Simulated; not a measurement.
# LiBe (Pm-3m): converging a phonon calculation, part 2 of 3

Aim: how dense must the meshes and how high the cutoff be for the phonons of LiBe (Pm-3m)?

DFT PBEsol, scalar-relativistic, plane waves, PAW.

So far, highest frequency on the path or at a solved wavevector (cm⁻¹): step 3 (the dispersion) 560; step 4 (q mesh 2×2×2) 560. The relaxed cell has a = 2.802 Å (conventional setting).

## 8. Another k mesh, k-mesh 6×6×6, q mesh 2×2×2

The k mesh is changed to 6×6×6 on a small fixed q mesh, to find the coarsest that serves.

Contents of input.yaml:

```yaml
crystal:
  lattice:
    - [2.8020920929, 0.0, 0.0]
    - [0.0, 2.8020920929, 0.0]
    - [0.0, 0.0, 2.8020920929]
  atoms:
    - { symbol: Li, position: [0.0, 0.0, 0.0] }
    - { symbol: Be, position: [0.5, 0.5, 0.5] }
kpoints:
  mp_grid: { grid: [6, 6, 6] }
hamiltonian:
  xc: pbesol
scf:
  occupations: { method: methfessel_paxton, width: 0.15 }
output:
  eigenvalues: true
phonons:
  method: dfpt
  qmesh: [2, 2, 2]
  temperatures: { t_max: 1000, t_step: 50 }
  qpath:
    path:
      - [[0.0, 0.0, 0.0], [0.0, 0.5, 0.0], [0.5, 0.5, 0.0], [0.0, 0.0, 0.0], [0.5, 0.5, 0.5], [0.0, 0.5, 0.0]]
      - [[0.5, 0.5, 0.5], [0.5, 0.5, 0.0]]
    npoints: 10
```

Run with:

```
> dft run input.yaml --threads 4 --pin off --max-ram 7168MiB --backend cpu --events-out ev --progress --plain --runs-dir out
```

Numbers of over 12 decimals in the logs are rounded to 6 here.

The log of the run:

```text
[...]
Crystal: 2 atoms, lattice volume = 22.001 Å³
Basis set: ecut = 420 eV, 437 PW (Γ), exchange–correlation on 40×40×40 points (8 copies of the dense FFT grid, shifted against one another)
Bands: 7, of which v1, the nominal top of the filled ones, is band 3 counted from 1 (2 counted from 0)
Symmetry: 48 space group operations
k-points: 20 of 216
[...]
SCF iter   1: F=—  HF=-292.522792 eV  |F-HF|=—  |Δ(HF+E_count)|=         —  Δρ=1.83e-3  dr2=5.17e-4  ethr=1.77e-3  ⟨swp⟩=5.0  Hψ=1104  notcnv=0
[...]
SCF iter   6: F=-292.522100 eV  HF=-292.522100 eV  |F-HF|=1.14e-13  |Δ(HF+E_count)|=  5.74e-12  S|Δr|=    0.00e0  Δρ=4.60e-8  dr2=4.70e-13  ethr=1.00e-12  ⟨swp⟩=4.7  Hψ=419  notcnv=0
SCF 1 converged in 6 iterations: F = -292.522100 eV  dr2 = 4.70e-13
[...]
SCF converged after 6 iterations
[...]
Free energy (F): -292.522100 eV
[...]
Internal energy: -292.518729 eV  (E = F + TS)
E sigma→0 (E₀):  -292.521258 eV
Entropy (-TS):   -0.003371 eV (-1.686 meV/atom)
Fermi energy:    3.760986 eV
[...]
--- Band table (eV; the first three rows and the last of 20) ---
[...]
ASR residual: 9.068e-5 → 0.000e0 eV/Å²; symmetrization residual: 3.230e-7 eV/Å²
  ASR residual per site (eV/Å²): 1.16e-5 9.07e-5
  Γ frequencies (cm⁻¹): 0.00 0.00 0.00 559.21 559.21 559.21
--- Phonons (arbitrary-q DFPT): 4 irreducible q on the 2×2×2 mesh ---
[...]
interpolated dispersion: 62 rows × 6 modes
[...]
```

Run time: 2 s. Hardware: 4 threads of Arm Neoverse V2, shared host; peak memory 0.33 GiB; 6.3 s of CPU time.

The run finished; it serves as a test, and its numbers are not taken as the result.

## 9. Another k mesh, k-mesh 8×8×8, q mesh 2×2×2

The k mesh is changed to 8×8×8 on a small fixed q mesh, to find the coarsest that serves.

Changes to input.yaml since step 8:

```diff
@@ -9,3 +9,3 @@
 kpoints:
-  mp_grid: { grid: [6, 6, 6] }
+  mp_grid: { grid: [8, 8, 8] }
 hamiltonian:
```

The log of the run:

```text
[...]
Crystal: 2 atoms, lattice volume = 22.001 Å³
Basis set: ecut = 420 eV, 437 PW (Γ), exchange–correlation on 40×40×40 points (8 copies of the dense FFT grid, shifted against one another)
Bands: 7, of which v1, the nominal top of the filled ones, is band 3 counted from 1 (2 counted from 0)
Symmetry: 48 space group operations
k-points: 35 of 512
[...]
SCF iter   1: F=—  HF=-292.594655 eV  |F-HF|=—  |Δ(HF+E_count)|=         —  Δρ=1.87e-3  dr2=6.86e-4  ethr=1.77e-3  ⟨swp⟩=5.0  Hψ=1958  notcnv=0
[...]
SCF iter   6: F=-292.593916 eV  HF=-292.593916 eV  |F-HF|=1.71e-13  |Δ(HF+E_count)|=  1.79e-11  S|Δr|=    0.00e0  Δρ=4.12e-8  dr2=4.03e-13  ethr=1.00e-12  ⟨swp⟩=4.7  Hψ=731  notcnv=0
SCF 1 converged in 6 iterations: F = -292.593916 eV  dr2 = 4.03e-13
[...]
SCF converged after 6 iterations
[...]
Free energy (F): -292.593916 eV
[...]
Internal energy: -292.590239 eV  (E = F + TS)
E sigma→0 (E₀):  -292.592997 eV
Entropy (-TS):   -0.003677 eV (-1.839 meV/atom)
Fermi energy:    3.482400 eV
[...]
--- Band table (eV; the first three rows and the last of 35) ---
[...]
ASR residual: 9.041e-5 → 0.000e0 eV/Å²; symmetrization residual: 4.188e-7 eV/Å²
  ASR residual per site (eV/Å²): 8.78e-6 9.04e-5
  Γ frequencies (cm⁻¹): 0.00 0.00 0.00 562.88 562.88 562.88
--- Phonons (arbitrary-q DFPT): 4 irreducible q on the 2×2×2 mesh ---
[...]
interpolated dispersion: 62 rows × 6 modes
[...]
```

Run time: 2.8 s. Hardware: 4 threads; peak memory 0.37 GiB.

The run finished; it serves as a test, and its numbers are not taken as the result.

## 10. Another k mesh, k-mesh 12×12×12, q mesh 2×2×2

The k mesh is changed to 12×12×12 on a small fixed q mesh, to find the coarsest that serves.

Changes to input.yaml since step 9:

```diff
@@ -9,3 +9,3 @@
 kpoints:
-  mp_grid: { grid: [8, 8, 8] }
+  mp_grid: { grid: [12, 12, 12] }
 hamiltonian:
```

The log of the run:

```text
[...]
Crystal: 2 atoms, lattice volume = 22.001 Å³
Basis set: ecut = 420 eV, 437 PW (Γ), exchange–correlation on 40×40×40 points (8 copies of the dense FFT grid, shifted against one another)
Bands: 7, of which v1, the nominal top of the filled ones, is band 3 counted from 1 (2 counted from 0)
Symmetry: 48 space group operations
k-points: 84 of 1728
[...]
Entropy (-TS):   -0.000320 eV (-0.160 meV/atom)
Fermi energy:    3.754063 eV
[...]
--- Band table (eV; the first three rows and the last of 84) ---
[...]
ASR residual: 9.676e-5 → 0.000e0 eV/Å²; symmetrization residual: 4.865e-7 eV/Å²
  ASR residual per site (eV/Å²): 1.43e-5 9.68e-5
  Γ frequencies (cm⁻¹): 0.00 0.00 0.00 560.67 560.67 560.67
--- Phonons (arbitrary-q DFPT): 4 irreducible q on the 2×2×2 mesh ---
[...]
interpolated dispersion: 62 rows × 6 modes
[...]
[key lines of the parts left out:]
SCF converged after 6 iterations
Free energy (F): -292.594638 eV
```

It took 6 s on 4 threads; peak memory 0.39 GiB; 21 s of CPU time.

The highest optical mode at the zone centre (no LO-TO term) is 560.7 cm⁻¹, +0.5 cm⁻¹ against the base run.

## 11. Another k mesh, q mesh 2×2×2

The k mesh is changed to 16×16×16 on a small fixed q mesh, to find the coarsest that serves.

Changes to input.yaml since step 10:

```diff
@@ -9,3 +9,3 @@
 kpoints:
-  mp_grid: { grid: [12, 12, 12] }
+  mp_grid: { grid: [16, 16, 16] }
 hamiltonian:
```

The log of the run:

```text
[...]
Crystal: 2 atoms, lattice volume = 22.001 Å³
Basis set: ecut = 420 eV, 437 PW (Γ), exchange–correlation on 40×40×40 points (8 copies of the dense FFT grid, shifted against one another)
Bands: 7, of which v1, the nominal top of the filled ones, is band 3 counted from 1 (2 counted from 0)
Symmetry: 48 space group operations
k-points: 165 of 4096
[...]
Entropy (-TS):   0.001056 eV (0.528 meV/atom)
Fermi energy:    3.709849 eV
[...]
--- Band table (eV; the first three rows and the last of 165) ---
[...]
ASR residual: 9.313e-5 → 0.000e0 eV/Å²; symmetrization residual: 5.070e-7 eV/Å²
  ASR residual per site (eV/Å²): 9.69e-6 9.31e-5
  Γ frequencies (cm⁻¹): 0.00 0.00 0.00 560.21 560.21 560.21
--- Phonons (arbitrary-q DFPT): 4 irreducible q on the 2×2×2 mesh ---
[...]
interpolated dispersion: 62 rows × 6 modes
[...]
[key lines of the parts left out:]
SCF converged after 6 iterations
Free energy (F): -292.611367 eV
```

Wall time 12 s (4 threads); peak memory 0.51 GiB.

Frequencies (cm⁻¹) solved at each irreducible wavevector; negative means imaginary. Frequencies by wavevector, by row:

| q in reciprocal lattice units | star | mode 1 | mode 2 | mode 3 | mode 4 | mode 5 | mode 6 |
| --- | --- | --- | --- | --- | --- | --- | --- |
| 0 0 0 | 1 | 0 | 0 | 0 | 560.2 | 560.2 | 560.2 |
| 0 0 -0.5 | 3 | 156.8 | 394.5 | 394.5 | 431.6 | 431.6 | 447.1 |
| 0 -0.5 -0.5 | 3 | -91.3 | -91.3 | 408.2 | 432.7 | 544 | 544 |
| -0.5 -0.5 -0.5 | 1 | 288.4 | 288.4 | 288.4 | 503.6 | 503.6 | 503.6 |

The highest optical mode at the zone centre (no LO-TO term) is 560.2 cm⁻¹, +0.0 cm⁻¹ against the base run.

## 12. Another k mesh, k-mesh 24×24×24, q mesh 2×2×2

The k mesh is changed to 24×24×24 on a small fixed q mesh, to find the coarsest that serves.

Changes to input.yaml since step 11:

```diff
@@ -9,3 +9,3 @@
 kpoints:
-  mp_grid: { grid: [16, 16, 16] }
+  mp_grid: { grid: [24, 24, 24] }
 hamiltonian:
```

The log of the run:

```text
[...]
Crystal: 2 atoms, lattice volume = 22.001 Å³
Basis set: ecut = 420 eV, 437 PW (Γ), exchange–correlation on 40×40×40 points (8 copies of the dense FFT grid, shifted against one another)
Bands: 7, of which v1, the nominal top of the filled ones, is band 3 counted from 1 (2 counted from 0)
Symmetry: 48 space group operations
k-points: 455 of 13824
[...]
Entropy (-TS):   -0.000611 eV (-0.306 meV/atom)
Fermi energy:    3.686254 eV
[...]
--- Band table (eV; the first three rows and the last of 455) ---
[...]
ASR residual: 9.582e-5 → 0.000e0 eV/Å²; symmetrization residual: 5.744e-7 eV/Å²
  ASR residual per site (eV/Å²): 1.26e-5 9.58e-5
  Γ frequencies (cm⁻¹): 0.00 0.00 0.00 559.77 559.77 559.77
--- Phonons (arbitrary-q DFPT): 4 irreducible q on the 2×2×2 mesh ---
[...]
interpolated dispersion: 62 rows × 6 modes
[...]
[key lines of the parts left out:]
SCF converged after 6 iterations
Free energy (F): -292.604245 eV
```

It took 33 s on 4 threads; peak memory 1 GiB.

The highest optical mode at the zone centre (no LO-TO term) is 559.8 cm⁻¹, -0.4 cm⁻¹ against the base run.

## 13. Comparing the runs

Times are for 4 threads of Arm Neoverse V2, shared host. Results by setting:

| no. | k-mesh | lowest mode on the q mesh (acoustic modes at Γ apart) (cm⁻¹) | highest frequency on the path or at a solved wavevector (cm⁻¹) | time | memory (GiB) |
| --- | --- | --- | --- | --- | --- |
| 1 | 12×12×12 | -128.5 | 560.7 | 6 s | 0.39 |
| 2 | 16×16×16 | -91.33 | 560.2 | 12 s | 0.51 |
| 3 | 24×24×24 | -101.3 | 559.8 | 33 s | 1 |

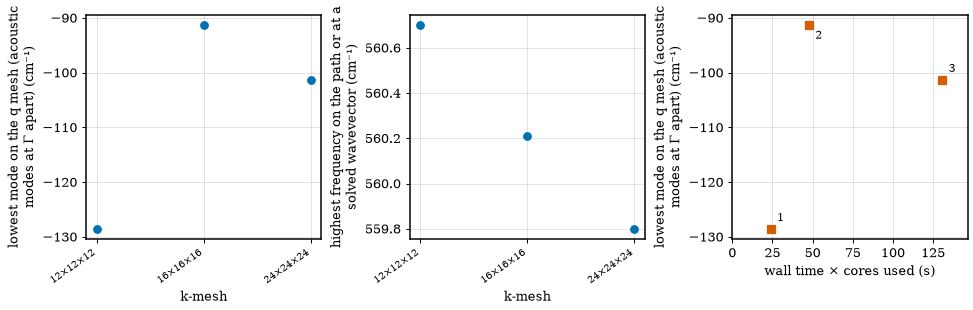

The series as plots; the last panel sets the first result against cost, with the runs numbered as in the table.

The runs together. Table of phonon density of states by wavenumber; read off at these points; values in 1/cm⁻¹/cell:

| wavenumber (cm⁻¹) | 12×12×12 | 16×16×16 | 24×24×24 |
| --- | --- | --- | --- |
| -100.0 | 0.00407 | - | 8.9e-4 |
| -50.0 | 0.00424 | 0.00204 | 0.00254 |
| 0.0 | 0.00324 | 0.00181 | 0.00220 |
| 50.0 | 0.00374 | 0.00362 | 0.00434 |
| 100.0 | 0.00302 | 0.00883 | 0.00597 |
| 150.0 | 0.00385 | 0.00498 | 0.00418 |
| 200.0 | 0.00555 | 0.00556 | 0.0057 |
| 250.0 | 0.0106 | 0.0102 | 0.0103 |
| 300.0 | 0.00886 | 0.00908 | 0.00905 |
| 325.0 | 0.0137 | 0.0127 | 0.0137 |
| 350.0 | 0.00812 | 0.00843 | 0.00817 |
| 400.0 | 0.00640 | 0.00602 | 0.00647 |
| 450.0 | 0.0260 | 0.0254 | 0.0258 |
| 500.0 | 0.0241 | 0.0222 | 0.0229 |
| 525.0 | 0.0470 | 0.0424 | 0.0433 |
| 550.0 | 0.00608 | 0.0104 | 0.00839 |

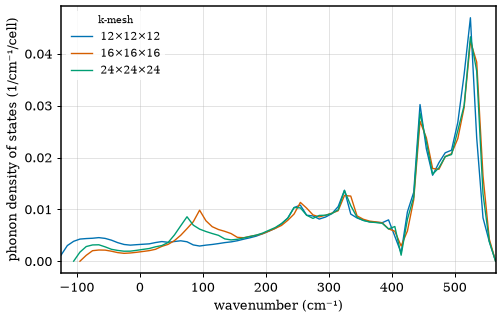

Phonon density of states against wavenumber.

The runs together, line Be. Partial phonon density of states, Be against wavenumber; read off at these points; values in 1/cm⁻¹/cell:

| wavenumber (cm⁻¹) | 12×12×12 | 16×16×16 | 24×24×24 |
| --- | --- | --- | --- |
| -100.0 | 0.00305 | - | 8.3e-4 |
| -88.0 | 0.0047 | 7.5e-4 | 0.00248 |
| -50.0 | 0.00350 | 0.00155 | 0.00292 |
| 0.0 | 4.6e-4 | 4.9e-5 | 2.3e-4 |
| 50.0 | 0.00337 | 0.00267 | 0.00294 |
| 100.0 | 0.00282 | 0.00674 | 0.00456 |
| 150.0 | 0.00270 | 0.00397 | 0.00311 |
| 200.0 | 0.00488 | 0.00368 | 0.00502 |
| 250.0 | 0.00930 | 0.00732 | 0.00778 |
| 300.0 | 0.00762 | 0.00834 | 0.00834 |
| 322.8 | 0.0115 | 0.0103 | 0.0107 |
| 327.3 | 0.0111 | 0.0120 | 0.0119 |
| 350.0 | 0.00596 | 0.00648 | 0.00605 |
| 400.0 | 0.00353 | 0.00414 | 0.00390 |
| 450.0 | 0.00331 | 0.00313 | 0.00325 |
| 500.0 | 0.00541 | 0.00502 | 0.00521 |
| 523.6 | 0.0111 | 0.00975 | 0.0101 |
| 528.2 | 0.0105 | 0.0108 | 0.0108 |
| 550.0 | 0.00254 | 0.00365 | 0.00323 |

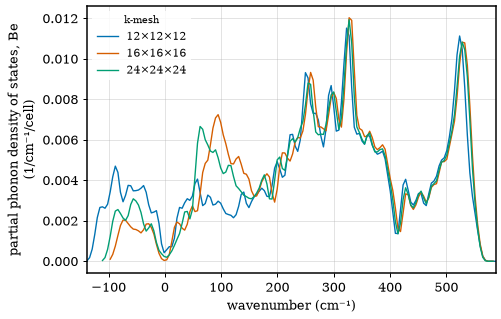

Partial phonon density of states, Be, plotted against wavenumber.

## 14. Another cutoff, cutoff 170 eV, q mesh 2×2×2

The cutoff is set to 170 eV on a small fixed q mesh.

Changes to input.yaml since step 12:

```diff
@@ -9,3 +9,3 @@
 kpoints:
-  mp_grid: { grid: [24, 24, 24] }
+  mp_grid: { grid: [16, 16, 16] }
 hamiltonian:
@@ -25 +25,3 @@
     npoints: 10
+basis:
+  ecutwfc: 170
```

The log of the run:

```text
Warning: basis.ecutwfc = 170 eV is below the records' recommended 420 eV, and the density's cutoff is lower with it unless basis.ecutrho_ratio is high enough to keep the records' density cutoff: compare with a run at a higher cutoff
[...]
Crystal: 2 atoms, lattice volume = 22.001 Å³
Basis set: ecut = 170 eV, 93 PW (Γ), exchange–correlation on 24×24×24 points (8 copies of the dense FFT grid, shifted against one another)
Bands: 7, of which v1, the nominal top of the filled ones, is band 3 counted from 1 (2 counted from 0)
Symmetry: 48 space group operations
k-points: 165 of 4096
[...]
SCF iter   1: F=—  HF=-291.775748 eV  |F-HF|=—  |Δ(HF+E_count)|=         —  Δρ=8.33e-3  dr2=4.04e-3  ethr=1.77e-3  ⟨swp⟩=4.6  Hψ=8330  notcnv=0
[...]
SCF iter   6: F=-291.734855 eV  HF=-291.734855 eV  |F-HF|=0.00e0  |Δ(HF+E_count)|=  2.11e-11  S|Δr|=    0.00e0  Δρ=2.05e-8  dr2=8.92e-14  ethr=1.00e-12  ⟨swp⟩=4.7  Hψ=3367  notcnv=0
SCF 1 converged in 6 iterations: F = -291.734855 eV  dr2 = 8.92e-14
[...]
SCF converged after 6 iterations
[...]
Free energy (F): -291.734855 eV
[...]
Internal energy: -291.735856 eV  (E = F + TS)
E sigma→0 (E₀):  -291.735105 eV
Entropy (-TS):   0.001001 eV (0.501 meV/atom)
Fermi energy:    3.752545 eV
[...]
--- Band table (eV; the first three rows and the last of 165) ---
[...]
ASR residual: 1.127e-2 → 0.000e0 eV/Å²; symmetrization residual: 7.866e-8 eV/Å²
  ASR residual per site (eV/Å²): 1.24e-3 1.13e-2
  Γ frequencies (cm⁻¹): 0.00 0.00 0.00 566.74 566.74 566.74
--- Phonons (arbitrary-q DFPT): 4 irreducible q on the 2×2×2 mesh ---
[...]
interpolated dispersion: 62 rows × 6 modes
[...]
```

Run time: 4.9 s. Hardware: 4 threads; peak memory 0.38 GiB.

The run finished; it serves as a test, and its numbers are not taken as the result.

## 15. Another cutoff, cutoff 230 eV, q mesh 2×2×2

The cutoff is set to 230 eV on a small fixed q mesh.

Changes to input.yaml since step 14:

```diff
@@ -26,2 +26,2 @@
 basis:
-  ecutwfc: 170
+  ecutwfc: 230
```

The log of the run:

```text
[...]
Crystal: 2 atoms, lattice volume = 22.001 Å³
Basis set: ecut = 230 eV, 179 PW (Γ), exchange–correlation on 30×30×30 points (8 copies of the dense FFT grid, shifted against one another)
Bands: 7, of which v1, the nominal top of the filled ones, is band 3 counted from 1 (2 counted from 0)
Symmetry: 48 space group operations
k-points: 165 of 4096
[...]
SCF iter   1: F=—  HF=-292.506112 eV  |F-HF|=—  |Δ(HF+E_count)|=         —  Δρ=2.56e-3  dr2=8.33e-4  ethr=1.77e-3  ⟨swp⟩=5.0  Hψ=9064  notcnv=0
[...]
SCF iter   6: F=-292.503101 eV  HF=-292.503101 eV  |F-HF|=5.68e-14  |Δ(HF+E_count)|=  5.94e-11  S|Δr|=    0.00e0  Δρ=1.82e-8  dr2=4.74e-14  ethr=1.00e-12  ⟨swp⟩=4.6  Hψ=3468  notcnv=0
SCF 1 converged in 6 iterations: F = -292.503101 eV  dr2 = 4.74e-14
[...]
SCF converged after 6 iterations
[...]
Free energy (F): -292.503101 eV
[...]
Internal energy: -292.504156 eV  (E = F + TS)
E sigma→0 (E₀):  -292.503365 eV
Entropy (-TS):   0.001055 eV (0.527 meV/atom)
Fermi energy:    3.718391 eV
[...]
--- Band table (eV; the first three rows and the last of 165) ---
[...]
ASR residual: 7.391e-4 → 0.000e0 eV/Å²; symmetrization residual: 4.568e-7 eV/Å²
  ASR residual per site (eV/Å²): 5.31e-5 7.39e-4
  Γ frequencies (cm⁻¹): 0.00 0.00 0.00 561.53 561.53 561.53
--- Phonons (arbitrary-q DFPT): 4 irreducible q on the 2×2×2 mesh ---
[...]
interpolated dispersion: 62 rows × 6 modes
[...]
```

The job ended after 6.3 s (4 threads; peak memory 0.41 GiB; 22 s of CPU time).

The run finished; it serves as a test, and its numbers are not taken as the result.

## 16. Another cutoff, cutoff 290 eV, q mesh 2×2×2

The cutoff is set to 290 eV on a small fixed q mesh.

Changes to input.yaml since step 15:

```diff
@@ -26,2 +26,2 @@
 basis:
-  ecutwfc: 230
+  ecutwfc: 290
```

The log of the run:

```text
[...]
Crystal: 2 atoms, lattice volume = 22.001 Å³
Basis set: ecut = 290 eV, 251 PW (Γ), exchange–correlation on 32×32×32 points (8 copies of the dense FFT grid, shifted against one another)
Bands: 7, of which v1, the nominal top of the filled ones, is band 3 counted from 1 (2 counted from 0)
Symmetry: 48 space group operations
k-points: 165 of 4096
[...]
SCF iter   1: F=—  HF=-292.600731 eV  |F-HF|=—  |Δ(HF+E_count)|=         —  Δρ=1.92e-3  dr2=6.27e-4  ethr=1.77e-3  ⟨swp⟩=5.0  Hψ=9173  notcnv=0
[...]
SCF iter   6: F=-292.599799 eV  HF=-292.599799 eV  |F-HF|=5.68e-14  |Δ(HF+E_count)|=  1.42e-11  S|Δr|=    0.00e0  Δρ=2.86e-8  dr2=1.16e-13  ethr=1.00e-12  ⟨swp⟩=4.7  Hψ=3476  notcnv=0
SCF 1 converged in 6 iterations: F = -292.599799 eV  dr2 = 1.16e-13
[...]
SCF converged after 6 iterations
[...]
Free energy (F): -292.599799 eV
[...]
Internal energy: -292.600856 eV  (E = F + TS)
E sigma→0 (E₀):  -292.600063 eV
Entropy (-TS):   0.001057 eV (0.529 meV/atom)
Fermi energy:    3.711116 eV
[...]
--- Band table (eV; the first three rows and the last of 165) ---
[...]
ASR residual: 3.320e-4 → 0.000e0 eV/Å²; symmetrization residual: 4.499e-7 eV/Å²
  ASR residual per site (eV/Å²): 8.84e-6 3.32e-4
  Γ frequencies (cm⁻¹): 0.00 0.00 0.00 561.87 561.87 561.87
--- Phonons (arbitrary-q DFPT): 4 irreducible q on the 2×2×2 mesh ---
[...]
interpolated dispersion: 62 rows × 6 modes
[...]
```

Wall time 7.5 s (4 threads); peak memory 0.44 GiB.

The run finished; it serves as a test, and its numbers are not taken as the result.

(Continued in part 3 of 3.)

[Logs are printed without paths, hosts, clocks, repeated set-up lines and the standing remarks that a program may print on its own settings, such as how far it seeks lower states.]

[Hosts, paths, dates, database ids (printed as entryN), source tags and the programs' standing remarks are cut or masked in the printed files.]
